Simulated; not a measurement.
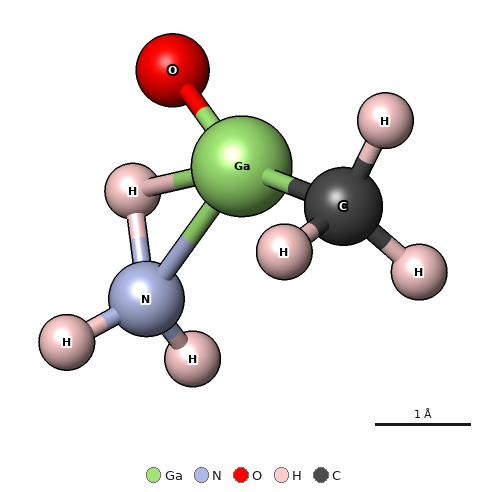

The input geometry (ball-and-stick view, seen at a tilt). Sticks mark near contacts. Bond lengths as drawn: C–Ga 1.94 Å, C–H 1.09 Å, Ga–H 1.93 Å, Ga–N 2.06 Å, Ga–O 1.72 Å and H–N 1.01 to 1.21 Å.

## CH6GaNO: molecular dynamics

The run: molecular dynamics of CH6GaNO. Method and program: RKS PBE0-D4/def2-SVP.

## What the program printed
```
Functional definition: PBE0
  name "PBE0"
  cite "Adamo & Barone, J. Chem. Phys. 110, 6158 (1999) doi:10.1063/1.478522"
  cite "Perdew, Burke & Ernzerhof, Phys. Rev. Lett. 77, 3865 (1996) doi:10.1103/PhysRevLett.77.3865"
  parent pbe
  parameter a = 0.25
  parameter kappa = 0.804
  parameter beta = 0.06672455060314922
  exchange = (1 - a)*pbe_x(kappa = kappa, mu = beta*pi^2/3) + a*exact_x
  correlation = pbe_c(beta = beta)
1128 factors; integrals over basis functions are off by at most 3.5e-4 eV
mean field evaluation 1: about -57013.4415 eV, gradient 8.3e1 eV
mean field evaluation 2: about -56935.4590 eV, gradient 1.8e2 eV
mean field evaluation 4: about -57027.0567 eV, gradient 8.6e0 eV
mean field evaluation 8: about -57027.2123 eV, gradient 5.1e-1 eV
mean field evaluation 16: about -57027.2248 eV, gradient 2.3e-5 eV
mean field -57027.22476810 eV, -2095.7118557865 hartree, gradient 2.3e-5 eV, S^2 0.000000; 0 other end points of the search recorded, 0 dependent functions left out
the calculation of the forces begins
reference -57027.22479810 eV, -2095.7118568889 hartree; 29, 29 occupied and 75, 75 virtual orbitals, 1128 factors
md step     0: t =     0.00 fs  T =  1500.0 K  F+E_penalty+E_count = -57027.36557734 eV  E_kin = 1.551120 eV  conserved = -57025.81445736 eV  (28 SCF iters)
these checks for a lower state are left out or cut short: starts, cluster_reference, orbital_swaps, neighbouring_geometries, increment
1128 factors; integrals over basis functions are off by at most 3.7e-4 eV
mean field -57027.21609911 eV, -2095.7115372069 hartree, gradient 7.2e-6 eV, S^2 0.000000; 0 other end points of the search recorded, 0 dependent functions left out
the calculation of the forces begins
reference -57027.21612914 eV, -2095.7115383104 hartree; 29, 29 occupied and 75, 75 virtual orbitals, 1128 factors
md step     1: t =     0.25 fs  T =  1491.6 K  F+E_penalty+E_count = -57027.35683342 eV  E_kin = 1.542460 eV  conserved = -57025.81437293 eV  (30 SCF iters)
[... from here on the SCF iterations and repeated set-up lines of each step are left out, up to the last step ...]
md step     2: t =     0.50 fs  T =  1467.5 K  F+E_penalty+E_count = -57027.33165664 eV  E_kin = 1.517465 eV  conserved = -57025.81419188 eV  (31 SCF iters)
md step     3: t =     0.75 fs  T =  1430.2 K  F+E_penalty+E_count = -57027.29285580 eV  E_kin = 1.478931 eV  conserved = -57025.81392474 eV  (31 SCF iters)
md step     4: t =     1.00 fs  T =  1383.9 K  F+E_penalty+E_count = -57027.24462333 eV  E_kin = 1.431030 eV  conserved = -57025.81359293 eV  (31 SCF iters)
md step     5: t =     1.25 fs  T =  1333.5 K  F+E_penalty+E_count = -57027.19218979 eV  E_kin = 1.378961 eV  conserved = -57025.81322896 eV  (31 SCF iters)
md step     6: t =     1.50 fs  T =  1284.7 K  F+E_penalty+E_count = -57027.14130848 eV  E_kin = 1.328434 eV  conserved = -57025.81287399 eV  (31 SCF iters)
md step     7: t =     1.75 fs  T =  1242.7 K  F+E_penalty+E_count = -57027.09760960 eV  E_kin = 1.285038 eV  conserved = -57025.81257200 eV  (31 SCF iters)
md step     8: t =     2.00 fs  T =  1212.2 K  F+E_penalty+E_count = -57027.06591453 eV  E_kin = 1.253551 eV  conserved = -57025.81236307 eV  (31 SCF iters)
md step     9: t =     2.25 fs  T =  1196.6 K  F+E_penalty+E_count = -57027.04963062 eV  E_kin = 1.237358 eV  conserved = -57025.81227235 eV  (31 SCF iters)
md step    10: t =     2.50 fs  T =  1197.3 K  F+E_penalty+E_count = -57027.05036201 eV  E_kin = 1.238056 eV  conserved = -57025.81230582 eV  (28 SCF iters)
md step    11: t =     2.75 fs  T =  1214.0 K  F+E_penalty+E_count = -57027.06781173 eV  E_kin = 1.255360 eV  conserved = -57025.81245199 eV  (28 SCF iters)
md step    12: t =     3.00 fs  T =  1244.9 K  F+E_penalty+E_count = -57027.09996417 eV  E_kin = 1.287277 eV  conserved = -57025.81268695 eV  (28 SCF iters)
md step    13: t =     3.25 fs  T =  1286.6 K  F+E_penalty+E_count = -57027.14346079 eV  E_kin = 1.330478 eV  conserved = -57025.81298320 eV  (28 SCF iters)
md step    14: t =     3.50 fs  T =  1335.2 K  F+E_penalty+E_count = -57027.19403298 eV  E_kin = 1.380713 eV  conserved = -57025.81332004 eV  (28 SCF iters)
md step    15: t =     3.75 fs  T =  1385.9 K  F+E_penalty+E_count = -57027.24685380 eV  E_kin = 1.433166 eV  conserved = -57025.81368791 eV  (28 SCF iters)
md step    16: t =     4.00 fs  T =  1433.8 K  F+E_penalty+E_count = -57027.29673470 eV  E_kin = 1.482648 eV  conserved = -57025.81408710 eV  (28 SCF iters)
md step    17: t =     4.25 fs  T =  1473.4 K  F+E_penalty+E_count = -57027.33818289 eV  E_kin = 1.523663 eV  conserved = -57025.81451939 eV  (27 SCF iters)
md step    18: t =     4.50 fs  T =  1499.4 K  F+E_penalty+E_count = -57027.36544157 eV  E_kin = 1.550468 eV  conserved = -57025.81497344 eV  (27 SCF iters)
md step    19: t =     4.75 fs  T =  1506.0 K  F+E_penalty+E_count = -57027.37272188 eV  E_kin = 1.557314 eV  conserved = -57025.81540816 eV  (28 SCF iters)
md step    20: t =     5.00 fs  T =  1488.4 K  F+E_penalty+E_count = -57027.35486489 eV  E_kin = 1.539126 eV  conserved = -57025.81573851 eV  (27 SCF iters)
md step    21: t =     5.25 fs  T =  1443.6 K  F+E_penalty+E_count = -57027.30861573 eV  E_kin = 1.492779 eV  conserved = -57025.81583694 eV  (27 SCF iters)
md step    22: t =     5.50 fs  T =  1372.1 K  F+E_penalty+E_count = -57027.23446300 eV  E_kin = 1.418900 eV  conserved = -57025.81556343 eV  (27 SCF iters)
md step    23: t =     5.75 fs  T =  1280.1 K  F+E_penalty+E_count = -57027.13855556 eV  E_kin = 1.323718 eV  conserved = -57025.81483772 eV  (27 SCF iters)
md step    24: t =     6.00 fs  T =  1179.7 K  F+E_penalty+E_count = -57027.03363833 eV  E_kin = 1.219905 eV  conserved = -57025.81373304 eV  (28 SCF iters)
md step    25: t =     6.25 fs  T =  1088.1 K  F+E_penalty+E_count = -57026.93769082 eV  E_kin = 1.125160 eV  conserved = -57025.81253040 eV  (28 SCF iters)
md step    26: t =     6.50 fs  T =  1023.1 K  F+E_penalty+E_count = -57026.86959693 eV  E_kin = 1.057945 eV  conserved = -57025.81165209 eV  (28 SCF iters)
md step    27: t =     6.75 fs  T =   997.5 K  F+E_penalty+E_count = -57026.84292456 eV  E_kin = 1.031469 eV  conserved = -57025.81145578 eV  (28 SCF iters)
md step    28: t =     7.00 fs  T =  1014.2 K  F+E_penalty+E_count = -57026.86076265 eV  E_kin = 1.048746 eV  conserved = -57025.81201711 eV  (28 SCF iters)
md step    29: t =     7.25 fs  T =  1065.3 K  F+E_penalty+E_count = -57026.91465767 eV  E_kin = 1.101580 eV  conserved = -57025.81307816 eV  (28 SCF iters)
md step    30: t =     7.50 fs  T =  1135.4 K  F+E_penalty+E_count = -57026.98834952 eV  E_kin = 1.174138 eV  conserved = -57025.81421188 eV  (28 SCF iters)
md step    31: t =     7.75 fs  T =  1207.8 K  F+E_penalty+E_count = -57027.06402392 eV  E_kin = 1.248967 eV  conserved = -57025.81505734 eV  (28 SCF iters)
md step    32: t =     8.00 fs  T =  1269.0 K  F+E_penalty+E_count = -57027.12773564 eV  E_kin = 1.312277 eV  conserved = -57025.81545829 eV  (27 SCF iters)
md step    33: t =     8.25 fs  T =  1311.8 K  F+E_penalty+E_count = -57027.17195125 eV  E_kin = 1.356498 eV  conserved = -57025.81545328 eV  (27 SCF iters)
md step    34: t =     8.50 fs  T =  1334.6 K  F+E_penalty+E_count = -57027.19522362 eV  E_kin = 1.380037 eV  conserved = -57025.81518697 eV  (27 SCF iters)
md step    35: t =     8.75 fs  T =  1339.7 K  F+E_penalty+E_count = -57027.20022003 eV  E_kin = 1.385402 eV  conserved = -57025.81481815 eV  (28 SCF iters)
md step    36: t =     9.00 fs  T =  1331.6 K  F+E_penalty+E_count = -57027.19142771 eV  E_kin = 1.376961 eV  conserved = -57025.81446665 eV  (27 SCF iters)
md step    37: t =     9.25 fs  T =  1314.4 K  F+E_penalty+E_count = -57027.17336022 eV  E_kin = 1.359163 eV  conserved = -57025.81419679 eV  (27 SCF iters)
md step    38: t =     9.50 fs  T =  1291.5 K  F+E_penalty+E_count = -57027.14954442 eV  E_kin = 1.335519 eV  conserved = -57025.81402578 eV  (27 SCF iters)
md step    39: t =     9.75 fs  T =  1265.2 K  F+E_penalty+E_count = -57027.12220784 eV  E_kin = 1.308269 eV  conserved = -57025.81393882 eV  (30 SCF iters)
these checks for a lower state are left out or cut short: starts, cluster_reference, orbital_swaps, neighbouring_geometries, increment
1128 factors; integrals over basis functions are off by at most 1.1e-3 eV
mean field evaluation 256: about -57026.9534 eV, gradient 9.4e-6 eV
mean field -57026.95338715 eV, -2095.7018827205 hartree, gradient 9.3e-6 eV, S^2 0.000000; 0 other end points of the search recorded, 0 dependent functions left out
the calculation of the forces begins
reference -57026.95341706 eV, -2095.7018838197 hartree; 29, 29 occupied and 75, 75 virtual orbitals, 1128 factors
1128 factors; integrals over basis functions are off by at most 1.1e-3 eV
mean field -57026.95338715 eV, -2095.7018827205 hartree, gradient 9.3e-6 eV, S^2 0.000000; 1 other end points of the search recorded, 0 dependent functions left out
the calculation of the forces begins
reference -57026.95341706 eV, -2095.7018838197 hartree; 29, 29 occupied and 75, 75 virtual orbitals, 1128 factors
md step    40: t =    10.00 fs  T =  1236.4 K  F+E_penalty+E_count = -57027.09245203 eV  E_kin = 1.278547 eV  conserved = -57025.81390509 eV  (28 SCF iters)
```

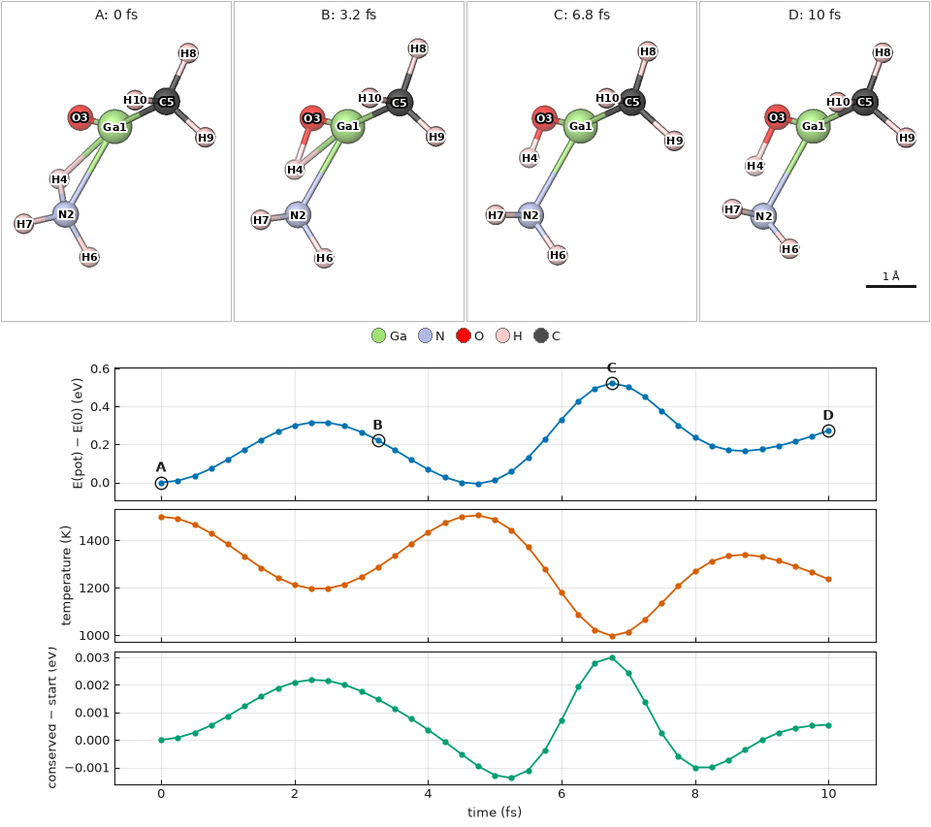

Frames of the molecular dynamics (ball-and-stick, seen at a tilt) above the curves, on which the letters mark them. The trajectory kept here has 41 frames over 10 fs. The temperature starts at 1500 K, ranges from 997 to 1506 K and averages 1238 K over the second half. The potential energy ends 0.273 eV above its first value. The conserved quantity stays within 0.0044 eV. After an unweighted best fit of the last frame on the first, the root-mean-square displacement is 0.35 Å, and H4 has moved furthest (0.76 Å).

```
Total energy: -57027.09248194 eV, -2095.7069943596 hartree
Atom 0 at    -0.264316    -0.516529    -0.291423 Å, force    -0.935937     3.277073    -1.826531 eV/Å
Atom 1 at    -0.295178     1.509561    -0.838480 Å, force     1.159183    -1.393809     1.582926 eV/Å
Atom 2 at    -1.220885    -0.608539    -1.827735 Å, force    -0.640504     1.864376    -0.776385 eV/Å
Atom 3 at    -1.352455     0.461486    -2.094325 Å, force     1.009409    -3.964518     1.670570 eV/Å
Atom 4 at     0.596522    -1.170653     1.316717 Å, force    -1.269992     0.253546     0.887009 eV/Å
Atom 5 at    -0.258080     2.029993     0.029720 Å, force    -0.952524     0.728651     0.760103 eV/Å
Atom 6 at     0.716454     1.612382    -0.945161 Å, force     0.555181     0.018079    -1.101260 eV/Å
Atom 7 at     0.629579    -2.235965     1.405259 Å, force    -0.534651    -1.205756     0.224799 eV/Å
Atom 8 at     0.193833    -0.706037     2.265834 Å, force    -0.108962    -0.458975    -0.972465 eV/Å
Atom 9 at     1.626410    -0.940889     1.359779 Å, force     1.718796     0.881334    -0.448766 eV/Å
Dipole moment:     0.490376    -0.182067     0.715569 e Å
```

## Trajectory as extended XYZ (Å, eV, eV/Å), 10 of the 41 frames kept, from step=0 to step=40
```
10
Properties=species:S:1:pos:R:3:forces:R:3 step=0 time_fs=0.0 energy=-57027.36558 temperature=1500.0
Ga   -0.2708   -0.5151   -0.2962   -0.0129  -0.0296  -0.0121
N    -0.2740    1.4641   -0.8498   -0.0689  -0.3437  -0.0146
O    -1.1820   -0.5912   -1.7542    0.0123   0.0480   0.0060
H    -0.8737    0.7512   -1.6265   -0.0322  -0.0179  -0.0465
C     0.5929   -1.2016    1.2948   -0.1055   0.0978  -0.1965
H    -0.8338    2.1546   -0.3648   -0.1616   0.2147   0.1343
H     0.5523    1.9192   -1.2177    0.2385   0.1470  -0.1121
H     0.4461   -2.2779    1.3812   -0.0425  -0.3066   0.0233
H     0.1802   -0.7131    2.1791   -0.1204   0.1333   0.2375
H     1.6628   -0.9901    1.2542    0.2931   0.0570  -0.0193
10
Properties=species:S:1:pos:R:3:forces:R:3 step=4 time_fs=1.0 energy=-57027.24462 temperature=1383.9
Ga   -0.2702   -0.5162   -0.2955    0.0461   0.3736  -0.1133
N    -0.2780    1.4687   -0.8539   -0.5707  -0.9231   0.5225
O    -1.1858   -0.5892   -1.7620    0.1389   0.4563   0.0928
H    -0.9053    0.6944   -1.6472   -0.2440  -0.4522  -0.1937
C     0.5846   -1.1918    1.2991    2.3217  -1.8479  -1.8131
H    -0.7666    2.1627   -0.3033   -0.3150   0.2010   0.1207
H     0.5661    1.8886   -1.1731    0.9838   0.4513  -0.4822
H     0.4912   -2.3080    1.3751   -0.1715   0.7631   0.0332
H     0.2136   -0.7248    2.1498   -1.0124   0.9936   2.0140
H     1.7093   -1.0016    1.2864   -1.1769  -0.0158  -0.1810
10
Properties=species:S:1:pos:R:3:forces:R:3 step=9 time_fs=2.2 energy=-57027.04963 temperature=1196.6
Ga   -0.2694   -0.5175   -0.2947    0.1280   0.9356  -0.1847
N    -0.2836    1.4735   -0.8585   -0.6161  -0.5516   1.3075
O    -1.1905   -0.5863   -1.7718    0.2342   0.8893   0.1506
H    -0.9486    0.6164   -1.6761   -0.5607  -1.1572  -0.5203
C     0.5770   -1.1818    1.3024    4.0509  -3.4332  -2.8206
H    -0.6866    2.1749   -0.2254   -0.1747  -0.2607  -0.2554
H     0.5962    1.8561   -1.1236    1.0924   0.3849  -0.5506
H     0.5449   -2.3348    1.3679   -0.4259   1.6158   0.0963
H     0.2414   -0.7258    2.1411   -1.5675   1.5118   3.1950
H     1.7513   -1.0161    1.3239   -2.1606   0.0652  -0.4177
10
Properties=species:S:1:pos:R:3:forces:R:3 step=13 time_fs=3.2 energy=-57027.14346 temperature=1286.6
Ga   -0.2688   -0.5185   -0.2941    0.2028   1.4386  -0.1986
N    -0.2885    1.4770   -0.8612    0.1082   0.2137   1.8857
O    -1.1940   -0.5833   -1.7794    0.2025   0.8955   0.1347
H    -0.9889    0.5423   -1.7045   -0.7537  -1.5072  -0.7938
C     0.5744   -1.1767    1.3026    4.0848  -3.2909  -1.7647
H    -0.6245    2.1822   -0.1656   -0.0328  -0.7229  -0.6897
H     0.6317    1.8341   -1.0898    0.4142   0.0468  -0.3790
H     0.5835   -2.3397    1.3632   -0.6442   1.7870   0.1672
H     0.2476   -0.7112    2.1666   -1.2346   0.9304   2.2251
H     1.7625   -1.0270    1.3496   -2.3472   0.2091  -0.5869
10
Properties=species:S:1:pos:R:3:forces:R:3 step=18 time_fs=4.5 energy=-57027.36544 temperature=1499.4
Ga   -0.2680   -0.5194   -0.2933    0.2671   2.0979  -0.2281
N    -0.2944    1.4815   -0.8627    1.3587   0.9418   2.4105
O    -1.1983   -0.5790   -1.7889   -0.1128  -0.8034   0.0439
H    -1.0492    0.4309   -1.7508   -0.6432  -0.2580  -0.9517
C     0.5756   -1.1740    1.3012    3.0993  -2.0524   0.5192
H    -0.5475    2.1814   -0.1005   -0.0075  -1.0917  -1.0877
H     0.6803    1.8069   -1.0525   -0.6825  -0.3654  -0.1867
H     0.6228   -2.3225    1.3597   -0.8755   1.3743   0.2626
H     0.2398   -0.6820    2.2256   -0.4639  -0.2955  -0.0522
H     1.7457   -1.0376    1.3737   -1.9396   0.4523  -0.7298
10
Properties=species:S:1:pos:R:3:forces:R:3 step=22 time_fs=5.5 energy=-57027.23446 temperature=1372.1
Ga   -0.2673   -0.5197   -0.2927    0.2168   2.5747  -0.3739
N    -0.2982    1.4858   -0.8621    2.1317   1.0314   2.5902
O    -1.2018   -0.5762   -1.7965   -0.5689  -5.1532   0.1034
H    -1.1043    0.3401   -1.7980   -0.1547   3.8207  -0.9196
C     0.5794   -1.1737    1.3003    1.8431  -0.8750   1.8026
H    -0.4860    2.1693   -0.0597   -0.1356  -1.1232  -1.1684
H     0.7129    1.7816   -1.0248   -1.2831  -0.5347  -0.1739
H     0.6451   -2.2939    1.3596   -0.9974   0.5639   0.3385
H     0.2278   -0.6607    2.2743   -0.0068  -1.0033  -1.4403
H     1.7113   -1.0414    1.3854   -1.0451   0.6987  -0.7586
10
Properties=species:S:1:pos:R:3:forces:R:3 step=27 time_fs=6.8 energy=-57026.84292 temperature=997.5
Ga   -0.2664   -0.5197   -0.2921   -0.0306   3.0017  -0.7751
N    -0.3008    1.4922   -0.8588    2.6201   0.6151   2.5384
O    -1.2067   -0.5774   -1.8057   -0.4812  -9.7732   0.7518
H    -1.1751    0.2838   -1.8696    0.0288   8.1615  -1.1057
C     0.5860   -1.1742    1.3012   -0.3006   0.5412   2.3941
H    -0.4113    2.1396   -0.0240   -0.4294  -0.8117  -0.9214
H     0.7364    1.7429   -0.9929   -1.4777  -0.5343  -0.3396
H     0.6595   -2.2521    1.3641   -1.0358  -0.8667   0.4208
H     0.2128   -0.6476    2.3154    0.2888  -1.3976  -2.2970
H     1.6564   -1.0363    1.3898    0.8175   1.0640  -0.6662
10
Properties=species:S:1:pos:R:3:forces:R:3 step=31 time_fs=7.8 energy=-57027.06402 temperature=1207.8
Ga   -0.2657   -0.5192   -0.2917   -0.3156   3.1833  -1.1617
N    -0.3009    1.4977   -0.8542    2.5955   0.0229   2.3075
O    -1.2109   -0.5844   -1.8127   -0.1346  -5.7066   0.6599
H    -1.2316    0.3182   -1.9381   -0.0443   3.8761  -0.5697
C     0.5912   -1.1742    1.3041   -2.0351   1.3127   2.3044
H    -0.3560    2.1070   -0.0054   -0.6880  -0.3311  -0.4515
H     0.7397    1.7063   -0.9709   -1.1794  -0.4068  -0.5690
H     0.6600   -2.2268    1.3722   -0.9669  -1.8688   0.4512
H     0.2036   -0.6518    2.3244    0.3581  -1.4060  -2.4305
H     1.6199   -1.0210    1.3861    2.4102   1.3244  -0.5407
10
Properties=species:S:1:pos:R:3:forces:R:3 step=36 time_fs=9.0 energy=-57027.19143 temperature=1331.6
Ga   -0.2649   -0.5180   -0.2914   -0.6817   3.2697  -1.5833
N    -0.2986    1.5046   -0.8463    1.9708  -0.8491   1.8465
O    -1.2163   -0.5976   -1.8210   -0.3927   0.0490  -0.2929
H    -1.3017    0.4070   -2.0294    0.5459  -2.0728   0.8845
C     0.5954   -1.1728    1.3102   -2.6117   1.2121   1.7780
H    -0.2963    2.0625    0.0126   -0.9139   0.3505   0.3130
H     0.7290    1.6552   -0.9514   -0.3123  -0.1688  -0.8923
H     0.6478   -2.2200    1.3883   -0.7718  -2.0423   0.3831
H     0.1968   -0.6755    2.3036    0.2348  -1.0660  -1.9718
H     1.6067   -0.9842    1.3743    2.9325   1.3176  -0.4650
10
Properties=species:S:1:pos:R:3:forces:R:3 step=40 time_fs=10.0 energy=-57027.09245 temperature=1236.4
Ga   -0.2643   -0.5165   -0.2914   -0.9359   3.2771  -1.8265
N    -0.2952    1.5096   -0.8385    1.1592  -1.3938   1.5829
O    -1.2209   -0.6085   -1.8277   -0.6405   1.8644  -0.7764
H    -1.3525    0.4615   -2.0943    1.0094  -3.9645   1.6706
C     0.5965   -1.1707    1.3167   -1.2700   0.2535   0.8870
H    -0.2581    2.0300    0.0297   -0.9525   0.7287   0.7601
H     0.7165    1.6124   -0.9452    0.5552   0.0181  -1.1013
H     0.6296   -2.2360    1.4053   -0.5347  -1.2058   0.2248
H     0.1938   -0.7060    2.2658   -0.1090  -0.4590  -0.9725
H     1.6264   -0.9409    1.3598    1.7188   0.8813  -0.4488
```

The run was set up as follows.

## Input file
```yaml
crystal:
  periodic: [false, false, false]
  atoms:
    - {symbol: Ga, position_ang: [-0.270774, -0.515055, -0.296233]}
    - {symbol: N, position_ang: [-0.273968, 1.464149, -0.849811]}
    - {symbol: O, position_ang: [-1.182045, -0.591238, -1.754217]}
    - {symbol: H, position_ang: [-0.873668, 0.751221, -1.626475]}
    - {symbol: C, position_ang: [0.592937, -1.201575, 1.294804]}
    - {symbol: H, position_ang: [-0.833780, 2.154574, -0.364780]}
    - {symbol: H, position_ang: [0.552345, 1.919221, -1.217748]}
    - {symbol: H, position_ang: [0.446097, -2.277898, 1.381188]}
    - {symbol: H, position_ang: [0.180195, -0.713116, 2.179085]}
    - {symbol: H, position_ang: [1.662762, -0.990083, 1.254187]}
basis:
  gaussian: {orbitals: def2-SVP}
hamiltonian: {xc: pbe0, dispersion: d4}
md: {n_steps: 40, timestep: 0.25, temperature: 1500, ensemble: nve, seed: 490, initial_velocities: maxwell_boltzmann}
```

Launched with:
```bash
dft run in.yaml --threads 4 --pin off --events-out ev --progress --plain --max-ram 9574MiB
```

## Key numbers

```tsv
quantity	value
outcome	finished
mean temperature over the second half	1238 K
trajectory	40 steps, 10 fs
ensemble	nve
temperature in the input	1500 K
time step	0.25 fs
potential energy (last step)	−57027.0925 eV
mean-field energy (last step)	−57026.9534 eV
dispersion energy (last step)	−0.1391 eV
SCF solution under orbital rotations (last step)	stable
largest force (length of the vector) (last step)	4.419 eV/Å
dipole moment (last step)	4.26 D
hardware	4 threads of Arm Neoverse V1, 23 GiB of memory available, shared host
wall time	62 s (CPU time 3.8 min)
peak memory	0.46 GiB
```

So short a trajectory is not equilibrated.
